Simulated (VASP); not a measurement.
**VSe2 with PBEsol + U: from relaxation to properties**

What structure does VSe2 take at this level, and what are its properties? The steps: magnetic order: ferromagnetic, magnetic order: antiferromagnetic, q = (0, 0, 1/2), magnetic order: antiferromagnetic, q = (1/2, 1/2, 1/2), magnetic order: antiferromagnetic, q = (1/2, 1/2, 0), the orders side by side, full relaxation (PBEsol + U), second relaxation, density, ELF and potential (PBEsol + U), bands along the symmetry lines (PBEsol + U), total and projected DOS (PBEsol + U), zone-centre phonons (PBEsol + U), volume scan with PBEsol + U, fit for PBEsol + U, core levels (PBEsol + U) and bands along the symmetry lines (PBEsol + U + SOC). The start is a computed cell from the Materials Project.

Program: VASP 6.6.1. Level of theory: PBEsol, DFT+U (V d 5 eV), spin-polarised from a ferromagnetic start (one magnetic atom a cell); plane waves and PAW (V_sv, Se), in the first sound run; inputs show where later runs differ. Results are calculated unless marked as measured.

## 1. The starting structure

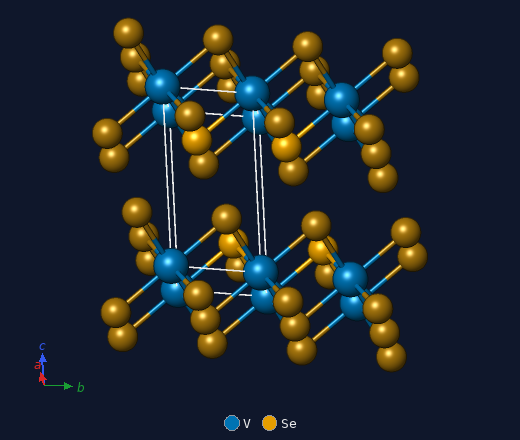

The starting structure, seen from a free direction (vanadium blue, selenium orange). 1×2×1 cells are drawn. Some periodic images of atoms are drawn too.

## 2. Magnetic order: ferromagnetic

The properties of a magnet depend on its order, so a few collinear patterns are compared first on the cell as listed, beginning with all moments parallel. PBEsol restores the gradient expansion of exchange and is tuned for the cells of solids. A Hubbard U penalises fractional filling of the localised shell, which semilocal functionals favour.

Input file INCAR:

```
SYSTEM = VSe2
PREC = Accurate
ENCUT = 400
EDIFF = 1E-06
NELM = 100
ISMEAR = 0
SIGMA = 0.05
LREAL = .FALSE.
ALGO = Normal
GGA = PS
NBANDS = 22
ISPIN = 2
MAGMOM = 2 0 0
LDAU = .TRUE.
LDAUTYPE = 2
LDAUL = 2 -1
LDAUU = 5 0
LDAUJ = 0 0
LDAUPRINT = 1
LASPH = .TRUE.
LMAXMIX = 4
LORBIT = 11
LWAVE = .FALSE.
LCHARG = .FALSE.
KPAR = 8
ISIF = 2
```

Input file POSCAR:

```
VSe2
1.0
    3.4263092216      0.0000000000      0.0000000000
   -1.7131546108      2.9672708271      0.0000000000
    0.0000000000      0.0000000000      6.3497077700
V Se
1 2
Direct
    0.0000000000      0.0000000000      0.0000000000
    0.6666666700      0.3333333300      0.7587290600
    0.3333333300      0.6666666700      0.2412709400
```

Input file KPOINTS:

```
Automatic mesh
0
Gamma
8 8 4
0 0 0
```

PAW data sets: V_sv and Se (PBE family, release 64).

Run with:

```console
> mpirun -np 8 vasp_std
```

The program printed:

```text
[banner, memory and clock lines left out]
running    8 mpi-ranks, on    1 nodes
 distrk:  each k-point on    1 cores,    8 groups
 distr:  one band on    1 cores,    1 groups

 POSCAR found type information on POSCAR V Se
 POSCAR found :  2 types and       3 ions
|                                                                             |
|           W    W    AA    RRRRR   N    N  II  N    N   GGGG   !!!           |
|           W    W   A  A   R    R  NN   N  II  NN   N  G    G  !!!           |
|           W    W  A    A  R    R  N N  N  II  N N  N  G       !!!           |
|           W WW W  AAAAAA  RRRRR   N  N N  II  N  N N  G  GGG   !            |
|           WW  WW  A    A  R   R   N   NN  II  N   NN  G    G                |
|           W    W  A    A  R    R  N    N  II  N    N   GGGG   !!!           |
|                                                                             |
|     For optimal performance we recommend to set                             |
|       NCORE = 2 up to number-of-cores-per-socket                            |
|     NCORE specifies how many cores store one orbital (NPAR=cpu/NCORE).      |
|     This setting can greatly improve the performance of VASP for DFT.       |
|     The default, NCORE=1 might be grossly inefficient on modern             |
|     multi-core architectures or massively parallel machines. Do your        |
|     Unfortunately you need to use the default for GW and RPA                |
|     calculations (for HF NCORE is supported but not extensively tested      |
|     yet).                                                                   |
|                                                                             |

|                                                                             |
|               ----> ADVICE to this user running VASP <----                  |
|                                                                             |
|     You enforced a specific xc type in the INCAR file but a different       |
|     [... a line on the potential file left out ...]
|     I HOPE YOU KNOW WHAT YOU ARE DOING!                                     |
|                                                                             |

 LDA part: xc-table for (Slater+PW92), standard interpolation
 POSCAR, INCAR and KPOINTS ok, starting setup
 FFT: planning ... GRIDC
 FFT: planning ... GRID_SOFT
 FFT: planning ... GRID
 WAVECAR not read
 entering main loop
       N       E                     dE             d eps       ncg     rms          rms(c)
DAV:   1     0.165365931409E+03    0.16537E+03   -0.10431E+04  3304   0.876E+02
DAV:   2    -0.974426430507E+01   -0.17511E+03   -0.16842E+03  3482   0.264E+02
DAV:   3    -0.181182344167E+02   -0.83740E+01   -0.83099E+01  3730   0.575E+01
DAV:   4    -0.181942095730E+02   -0.75975E-01   -0.75940E-01  3524   0.597E+00
DAV:   5    -0.181947378838E+02   -0.52831E-03   -0.52829E-03  3738   0.540E-01    0.209E+01
DAV:   6    -0.195198296634E+02   -0.13251E+01   -0.63361E+01  3260   0.480E+01    0.251E+01
DAV:   7    -0.153590605607E+02    0.41608E+01   -0.65180E+01  3554   0.492E+01    0.837E+00
DAV:   8    -0.148584328216E+02    0.50063E+00   -0.31145E+00  3446   0.977E+00    0.339E+00
DAV:   9    -0.149129397857E+02   -0.54507E-01   -0.95326E-01  3504   0.432E+00    0.184E+00
DAV:  10    -0.149595998158E+02   -0.46660E-01   -0.12551E-01  3454   0.196E+00    0.962E-01
DAV:  11    -0.149958261526E+02   -0.36226E-01   -0.10378E-01  3470   0.162E+00    0.781E-01
DAV:  12    -0.150065779751E+02   -0.10752E-01   -0.37765E-02  3404   0.732E-01    0.552E-01
DAV:  13    -0.150142408840E+02   -0.76629E-02   -0.29046E-02  3590   0.685E-01    0.342E-01
DAV:  14    -0.150188817862E+02   -0.46409E-02   -0.18175E-02  3580   0.508E-01    0.169E-01
DAV:  15    -0.150205263521E+02   -0.16446E-02   -0.57017E-03  3646   0.284E-01    0.790E-02
DAV:  16    -0.150209211402E+02   -0.39479E-03   -0.29379E-03  3398   0.170E-01    0.662E-02
DAV:  17    -0.150209552748E+02   -0.34135E-04   -0.23303E-04  3296   0.140E-01    0.313E-02
DAV:  18    -0.150209628271E+02   -0.75523E-05   -0.55278E-05  3560   0.378E-02    0.135E-02
DAV:  19    -0.150209624339E+02    0.39321E-06   -0.11971E-05  3198   0.209E-02    0.648E-03
DAV:  20    -0.150209648793E+02   -0.24454E-05   -0.69504E-06  2392   0.112E-02    0.286E-03
DAV:  21    -0.150209648719E+02    0.74074E-08   -0.64288E-07  1666   0.516E-03
   1 F= -.15020965E+02 E0= -.15020540E+02  d E =-.849247E-03  mag=     1.0625
```

The job ended after 9.4 s (8 MPI ranks of Intel Xeon 6975P-C (Granite Rapids), shared host; peak memory 1.8 GiB; 70 s of CPU time).

Lines that name or quote the potential files are left out of all logs, and their timing lines are given in words.

OUTCAR, selected parts (step 2):

```text
ion  position               nearest neighbor table
   1  0.000  0.000  0.000-   2 2.50   3 2.50   3 2.50   2 2.50   2 2.50   3 2.50
   2  0.667  0.333  0.759-   1 2.50   1 2.50   1 2.50
   3  0.333  0.667  0.241-   1 2.50   1 2.50   1 2.50

  LATTYP: Found a hexagonal cell.
 ALAT       =     3.4263092216
 C/A-ratio  =     1.8532208739

 Subroutine GETGRP returns: Found 12 space group operations
 (whereof 12 operations were pure point group operations)

The static configuration has the point symmetry D_3d.

 Found     35 irreducible k-points:

   k-points           NKPTS =     35   k-points in BZ     NKDIM =     35   number of bands    NBANDS=     22

   dimension x,y,z NGX =    24 NGY =   24 NGZ =   42
   dimension x,y,z NGXF=    48 NGYF=   48 NGZF=   84

   ENCUT  =  400.0 eV  29.40 Ry    5.42 a.u.   5.59  5.59 10.35*2*pi/ulx,y,z

   NELECT =      25.0000    total number of electrons

 k-points in reciprocal lattice and weights: Automatic mesh
   0.00000000  0.00000000  0.00000000       0.004
   0.12500000  0.00000000  0.00000000       0.023
   0.25000000  0.00000000  0.00000000       0.023
   0.37500000  0.00000000  0.00000000       0.023
   0.50000000  0.00000000  0.00000000       0.012
   0.12500000  0.12500000  0.00000000       0.023
   0.25000000  0.12500000  0.00000000       0.047
   0.37500000  0.12500000  0.00000000       0.047
   0.25000000  0.25000000  0.00000000       0.023
[...]
0.25000000  0.25000000  0.50000000       0.023
   0.37500000  0.25000000  0.50000000       0.023

atom =   1  type =  1  l = 2

 onsite density matrix

spin component  1

  0.2554  0.0000  0.0000 -0.0952  0.0000
  0.0000  0.3798  0.0000  0.0000 -0.0952
  0.0000  0.0000  0.8737  0.0000 -0.0000
 -0.0952  0.0000  0.0000  0.3798  0.0000
  0.0000 -0.0952 -0.0000  0.0000  0.2554

spin component  2

  0.1446  0.0000  0.0000 -0.0965  0.0000
  0.0000  0.2073  0.0000  0.0000 -0.0965
  0.0000  0.0000  0.0440 -0.0000 -0.0000
 -0.0965  0.0000 -0.0000  0.2073  0.0000
  0.0000 -0.0965 -0.0000  0.0000  0.1446

 occupancies and eigenvectors

  o =  0.0440  v =  0.0000  0.0000  0.0000  0.0000  0.0000  0.0000  0.0000  1.0000  0.0000  0.0000      0.0000  0.0000  0.0000  0.0000  0.0000  0.0000  0.0000  0.0000  0.0000  0.0000
  o =  0.0745  v =  0.0000  0.0000  0.0000  0.0000  0.0000  0.0000  0.5878 -0.0000  0.0000  0.8090      0.0000  0.0000  0.0000  0.0000  0.0000  0.0000  0.0000  0.0000  0.0000  0.0000
  o =  0.0745  v =  0.0000  0.0000  0.0000  0.0000  0.0000 -0.8090  0.0000  0.0000 -0.5878  0.0000      0.0000  0.0000  0.0000  0.0000  0.0000  0.0000  0.0000  0.0000  0.0000  0.0000
  o =  0.2039  v =  0.0000 -0.4759 -0.0000  0.0000 -0.8795  0.0000  0.0000  0.0000  0.0000  0.0000      0.0000  0.0000  0.0000  0.0000  0.0000  0.0000  0.0000  0.0000  0.0000  0.0000
  o =  0.2039  v =  0.8795  0.0000  0.0000  0.4759  0.0000  0.0000  0.0000  0.0000  0.0000  0.0000      0.0000  0.0000  0.0000  0.0000  0.0000  0.0000  0.0000  0.0000  0.0000  0.0000
  o =  0.2774  v =  0.0000  0.0000  0.0000  0.0000  0.0000  0.0000  0.8090  0.0000 -0.0000 -0.5878      0.0000  0.0000  0.0000  0.0000  0.0000  0.0000  0.0000  0.0000  0.0000  0.0000
  o =  0.2774  v =  0.0000  0.0000  0.0000  0.0000  0.0000 -0.5878  0.0000 -0.0000  0.8090 -0.0000      0.0000  0.0000  0.0000  0.0000  0.0000  0.0000  0.0000  0.0000  0.0000  0.0000
  o =  0.4313  v =  0.0000 -0.8795  0.0000 -0.0000  0.4759  0.0000  0.0000  0.0000  0.0000  0.0000      0.0000  0.0000  0.0000  0.0000  0.0000  0.0000  0.0000  0.0000  0.0000  0.0000
  o =  0.4313  v = -0.4759 -0.0000  0.0000  0.8795  0.0000  0.0000  0.0000  0.0000  0.0000  0.0000      0.0000  0.0000  0.0000  0.0000  0.0000  0.0000  0.0000  0.0000  0.0000  0.0000
  o =  0.8737  v =  0.0000  0.0000  1.0000  0.0000 -0.0000  0.0000  0.0000  0.0000  0.0000  0.0000      0.0000  0.0000  0.0000  0.0000  0.0000  0.0000  0.0000  0.0000  0.0000  0.0000

 average (electrostatic) potential at core
       1 -76.9513       2 -53.3183       3 -53.3183

 E-fermi :   4.7888

 spin component 1
 k-point     1 :       0.0000    0.0000    0.0000
  band No.  band energies     occupation
    ...
      9       1.8133      1.00000
     10       2.1782      1.00000
     11       4.2086      1.00000
     12       4.4523      1.00000
     13       4.4523      1.00000
     14       5.3798      0.00000
     15       5.3798      0.00000
     16       7.5320      0.00000
     17       7.5320      0.00000
     18      10.0647      0.00000
    ...

 k-point     2 :       0.1250    0.0000    0.0000
  band No.  band energies     occupation
    ...
      9       1.8574      1.00000
     10       2.1098      1.00000
     11       3.6137      1.00000
     12       4.0451      1.00000
     13       4.3254      1.00000
     14       5.1086      0.00000
     15       5.6210      0.00000
     16       6.8053      0.00000
     17       7.3729      0.00000
     18      10.8024      0.00000
    ...

 k-point     3 :       0.2500    0.0000    0.0000
  band No.  band energies     occupation
    ...
      9       1.2597      1.00000
     10       1.9150      1.00000
     11       2.5910      1.00000
     12       3.5596      1.00000
     13       3.6744      1.00000
     14       4.9649      0.00000
     15       5.5800      0.00000
     16       6.6616      0.00000
     17       7.3159      0.00000
     18      11.2164      0.00000
    ...

 k-point     4 :       0.3750    0.0000    0.0000
  band No.  band energies     occupation
    ...
      9       0.4164      1.00000
     10       1.8713      1.00000
     11       2.3079      1.00000
     12       2.7018      1.00000
     13       3.3856      1.00000
     14       4.9371      0.00001
     15       5.2760      0.00000
     16       6.8857      0.00000
     17       7.4459      0.00000
     18      10.6120      0.00000
    ...

 k-point     5 :       0.5000    0.0000    0.0000
  band No.  band energies     occupation
    ...
      9       0.9186      1.00000
     10       1.8214      1.00000
     11       1.9058      1.00000
     12       2.4992      1.00000
     13       3.3799      1.00000
     14       4.9264      0.00005
     15       5.1352      0.00000
     16       6.7921      0.00000
     17       7.5083      0.00000
     18      10.5477      0.00000
    ...

 k-point     6 :       0.1250    0.1250    0.0000
  band No.  band energies     occupation
    ...
      9       1.6516      1.00000
     10       1.8570      1.00000
     11       3.0520      1.00000
     12       3.0631      1.00000
     13       4.0794      1.00000
     14       5.1461      0.00000
     15       5.6134      0.00000
     16       6.7081      0.00000
     17       6.9549      0.00000
     18      11.5714      0.00000
    ...

  Total        1.0271929      1.0271929      0.2545135      0.0000000      0.0000000      0.0000000
  in kB       25.4932445     25.4932445      6.3166078      0.0000000      0.0000000      0.0000000
  external PRESSURE =      19.1010323 kB  Pullay stress =       0.0000000 kB

  energy-cutoff  :      400.00
  volume of cell :       64.56
      direct lattice vectors                 reciprocal lattice vectors
     3.426309222  0.000000000  0.000000000     0.291859238  0.168505010  0.000000000
    -1.713154611  2.967270827  0.000000000     0.000000000  0.337010020  0.000000000
     0.000000000  0.000000000  6.349707770     0.000000000  0.000000000  0.157487563

 POSITION                                       TOTAL-FORCE (eV/Angst)
 -----------------------------------------------------------------------------------
      0.00000      0.00000      0.00000        -0.000000      0.000000      0.000000
      1.71315      0.98909      4.81771         0.000000      0.000000     -0.161785
     -0.00000      1.97818      1.53200        -0.000000      0.000000      0.161785
 -----------------------------------------------------------------------------------
    total drift:                               -0.000000     -0.000000     -0.000000

  FREE ENERGIE OF THE ION-ELECTRON SYSTEM (eV)
  ---------------------------------------------------
  free  energy   TOTEN  =       -15.0209648719 eV

  energy  without entropy=      -15.0201156252  energy(sigma->0) =      -15.02054025

 total charge
# of ion       s       p       d       tot
------------------------------------------
    1        2.256   6.230   2.867  11.353
    2        1.478   2.349   0.041   3.868
    3        1.478   2.349   0.041   3.868
--------------------------------------------------
tot          5.211  10.928   2.949  19.088

 magnetization (x)
# of ion       s       p       d       tot
------------------------------------------
    1        0.018   0.010   1.391   1.419
    2       -0.004  -0.164   0.005  -0.163
    3       -0.004  -0.164   0.005  -0.163
--------------------------------------------------
tot          0.010  -0.317   1.400   1.092

[... 6 further parts left out ...]
```

The k-mesh is coarse for a metal. The PAW data sets were made with PBE, which is usual practice but a small mismatch for other functionals.

This step gave:

```yaml
scf_cycles: 21
electrons: 25
bands: 22
irreducible_k_points: 35
symmetry_operations: 12
free_energy_toten: -15.02 eV
energy_at_zero_smearing: -15.02 eV
fermi_energy: 4.789 eV
pressure: 1.910 GPa
moment_of_the_cell_from_the_last_line_of_the_log: 1.062 μB
metallic: yes
```

Spin moment in the PAW sphere by atom:

```csv
atom,spin moment in the PAW sphere (μB)
V1,1.42
Se2,-0.16
Se3,-0.16
```

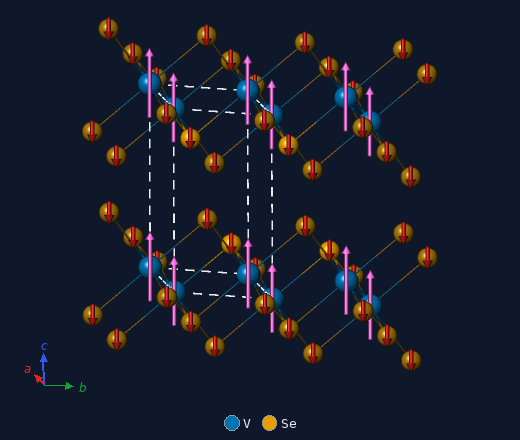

Spin moment in the PAW sphere as arrows, the longest 1.42 μB. Up and down stand for the sign. Arrows give size and sign along the axis of quantisation, drawn up and down the page. Each arrow also spans its atom, so small moments look longer than they are. The two directions have two colours. 1×2×1 cells are drawn. Some periodic images of atoms are drawn too.

Force by atom:

```csv
atom,x (eV/Å),y (eV/Å),z (eV/Å),size
V1,0.000,0.000,0.000,0.000
Se2,0.000,0.000,-0.162,0.162
Se3,0.000,0.000,0.162,0.162
```

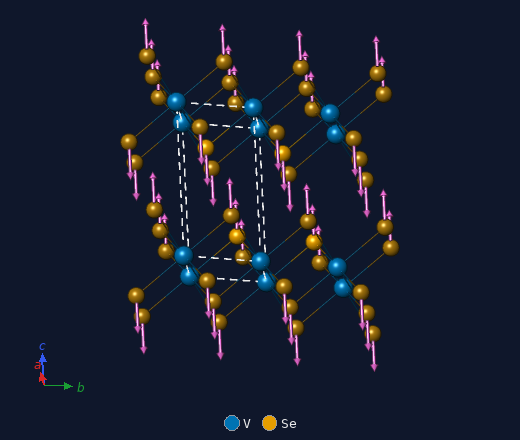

Force as arrows, the longest 0.162 eV/Å. 1×2×1 cells are drawn. Some periodic images of atoms are drawn too.

The run ends ferromagnetic with a largest moment of 1.42 μB, and the mesh shows no gap.

(Part 1 of 15 ends here.)

[Lines on the potential files, build, host, timing and source positions are cut from VASP's logs without a mark.]

[Logs are printed without paths, hosts, clocks, repeated set-up lines and the standing remarks that a program may print on its own settings, such as how far it seeks lower states.]

[Hosts, paths, dates, database ids (printed as entryN), source tags and the programs' standing remarks are cut or masked in the printed files.]

[A measured line is paired with the nearest computed mode of its activity, which favours agreement.]

[In band tables of VASP the shares of atoms and orbitals are scaled to a sum of 1 inside the atoms' spheres.]
